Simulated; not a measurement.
# Charge states of Tl_Mg in MgO

Tl on a Mg site (Tl_Mg) in MgO (Fm3̄m), in a supercell of 54 atoms, by r²SCAN. Formation energies are given with chemical potentials of the pure elements. For Mg that is the Mg-rich limit. Other conditions shift all charge states alike, by an amount that depends on the compounds of Tl too. The solid line is the lowest formation energy, dotted lines continue each charge state, and the slope is the charge.

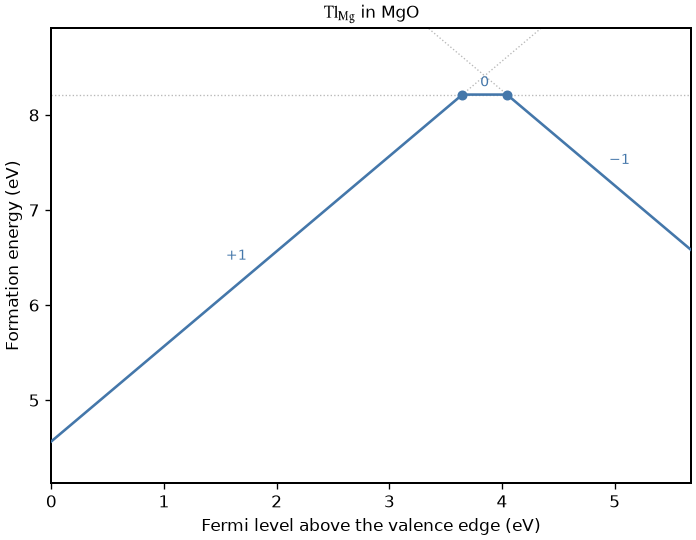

## Exercises

1. Which charge state is the lowest with the Fermi level 1.1 eV above the valence edge, and what does the defect cost there?
2. Where is the level ε(0/−1)?
3. Does it act as a donor or an acceptor when the Fermi level is in the middle of the gap?

## Answers

1. +1, at 5.67 eV.
2. 4.04 eV above the valence edge, which is 1.63 eV below the conduction edge.
3. As a donor: it is positively charged.

Charge states from +1 to −1 were run. Charged states carry corrections for the periodic images and the potential's zero, of up to 0.69 eV. The gap is 5.68 eV in r²SCAN, as a rule still less than the measured one. Tl is taken from the pure element. If one of its compounds is more stable under these conditions, the defect costs more, by the same amount in every charge state.

Unless a measurement is named, the values are calculated.

Measured cost of this study's runs, whether or not they are used above, all on 4 threads of Arm Neoverse V1, shared host:

| run | level | formula | atoms | charge | k-mesh | cutoff | runs | wall time |
| --- | --- | --- | --- | --- | --- | --- | --- | --- |
| relaxation of atoms | r2SCAN | Mg26TlO27 | 54 | -1 | 1×1×1 | 500 eV | 1 | 76 s |
| relaxation of atoms | r2SCAN, spin-polarised | Mg26TlO27 | 54 | 0 | 1×1×1 | 500 eV | 1 | 2.7 min |
| relaxation of atoms | r2SCAN | Mg26TlO27 | 54 | +1 | 1×1×1 | 500 eV | 1 | 66 s |
| relaxation of atoms | r2SCAN, spin-polarised | Mg26TlO27 | 54 | +1 | 1×1×1 | 500 eV | 1 | 5.8 min |
| SCF and bands | r2SCAN | MgO | 2 | 0 | 3×3×3 | 500 eV | 1 | 0.91 s |
| SCF, from a saved state | r2SCAN | Mg26TlO27 | 54 | -1 | 2×2×2 | 500 eV | 1 | 66 s |
| SCF, from a saved state | r2SCAN, spin-polarised | Mg26TlO27 | 54 | 0 | 2×2×2 | 500 eV | 3 | 2.6 to 2.8 min each |
| SCF and fields at the nuclei, from a saved state | r2SCAN, spin-polarised | Mg26TlO27 | 54 | 0 | 2×2×2 | 500 eV | 1 | 2.6 min |
| SCF, from a saved state | r2SCAN | Mg26TlO27 | 54 | +1 | 2×2×2 | 500 eV | 1 | 62 s |
| SCF and fields at the nuclei, from a saved state | r2SCAN, spin-polarised | Mg26TlO27 | 54 | +1 | 2×2×2 | 500 eV | 1 | 3.3 min |
| SCF and bands | r2SCAN | MgO | 2 | 0 | 6×6×6 | 500 eV | 1 | 1.1 s |
| place-levels (post-processing) | r2SCAN | Mg26TlO27 | 54 | 0 | – | – | 1 | 0.46 s |

Each time is that of one step. Some steps read the files of earlier runs, which need not all be listed here.
